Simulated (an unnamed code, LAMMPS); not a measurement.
## Glassy 57SiO2-27Al2O3-16BaO (mol %) (149 atoms): a reference run and its variants

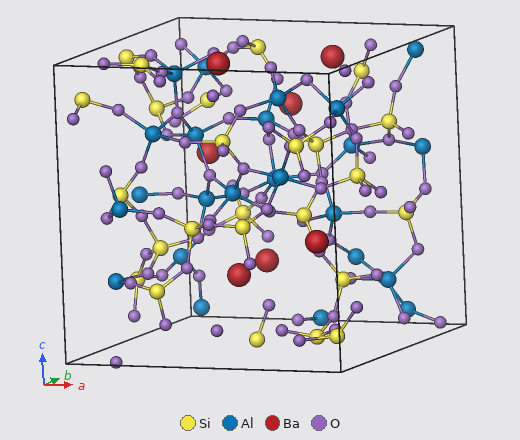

The cell (silicon yellow, aluminium blue, barium red, oxygen purple). Bonds to atoms that aren't drawn are left out. Some periodic images of atoms are drawn too.

Density of this cell: 3.04 g/cm³. The cell holds 149 atoms: 25 Si, 24 Al, 7 Ba and 93 O. Its edges and angles: a = 12.759 Å, b = 12.759 Å, c = 12.759 Å, α = 90.0°, β = 90.0°, γ = 90.0°. 149 atoms (25 Si, 24 Al, 7 Ba, 93 O) placed at random at 3.04 g/cm³, melted at 4000 K for 10 ps at fixed volume with the Morse and Coulomb pair potential with partial charges (Pedone, Malavasi, Menziani, Cormack and Segre, J. Phys. Chem. B 110, 11780 (2006)). Quenched from 4000 K to 300 K at 25 K/ps and fixed volume, held 5 ps.

Geometry: as built.

Reference run: Kohn-Sham DFT, PBE, PAW (set soft_2), plane waves (unnamed code), cutoff 420 eV, Γ point, fixed occupations.

```
r.m.s. force component                           : 1.205 eV/Å
pressure                                         : 3.881 GPa
gap (highest filled to lowest empty level) : 3.024 eV
SCF cycles                                       : 9
time                                             : 70 s on 4 threads of Arm Neoverse V1, shared host
```

Variants, in no order:
A. k-mesh 2×2×2
B. charge -1 (smearing 0.025 eV, spin polarised)
C. functional BLYP
D. cutoff 200 eV

**Question.** Rank the variants by how far their forces lie from the reference's, least first.

A, C, B, D.

```tsv
variant	Δ force, r.m.s. (meV/Å)	share of r.m.s. force (%)
A. k-mesh 2×2×2	1.27	0.106
C. functional BLYP	36.1	3.00
B. charge -1 (smearing 0.025 eV, spin polarised)	86.3	7.16
D. cutoff 200 eV	373	31.0
```

[Logs are printed without paths, hosts, clocks, repeated set-up lines and the standing remarks that a program may print on its own settings, such as how far it seeks lower states.]

[Hosts, paths, dates, database ids (printed as entryN), source tags and the programs' standing remarks are cut or masked in the printed files.]
